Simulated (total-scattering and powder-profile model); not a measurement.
# CrO₂: how vibrations blur the distances

CrO₂, triclinic, space group P1 (No. 1), a = 2.907 Å, b = 2.957 Å, c = 9.434 Å, α = 90.5°, β = 98.8° and γ = 118.8° (computed by DFT). G(r) was computed for X-rays from the same positions with three strengths of thermal motion, and cut at Q = 22 Å⁻¹.

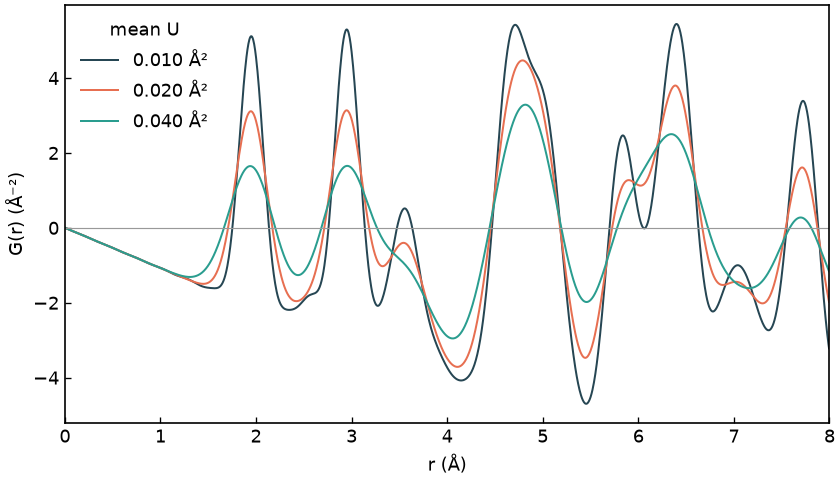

The highest peak shown, at 6.40 Å, sinks from 5.4 to 2.5 Å⁻² as the mean square displacement of the atoms (along one direction) goes from 0.010 to 0.040 Å². A pair's distance spreads by the displacements of both atoms, so its peak has the variance Uᵢ + Uⱼ; the number of pairs, and with it the area, stays. The model lets near neighbours move partly together, which keeps the first peaks sharper than the far ones. The run says nothing on whether this crystal structure is the stable one.
